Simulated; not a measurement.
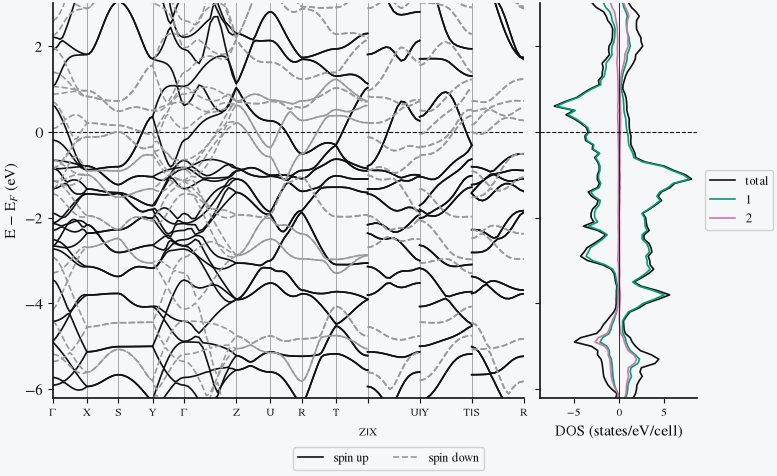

Band structure and density of states. Energies are counted from the Fermi level. The partial curves are projected on Löwdin-orthogonalised atomic shells. Spin-down states are drawn negative.

The material is Fe$_{2}$C, space group Pnnm, 6 atoms in the cell.

Level of theory: DFT PBEsol, scalar-relativistic, plane waves, PAW, spin-polarised, 8×8×12 k mesh, 420 eV cutoff, Gaussian smearing of 0.1 eV.

> The numbered curves are projections. Which is which? The candidates: C 2p, Fe 3d.

1 is Fe 3d; 2 is C 2p.

> Does this material conduct, going by its bands?

A metal: bands cross the Fermi level along this path.

A run of the calculation behind this (2 SCF iterations) took 4.2 min of wall time on 2 threads of Intel Xeon at 2.5 GHz (Skylake/Cascade Lake). Shared host; development build.
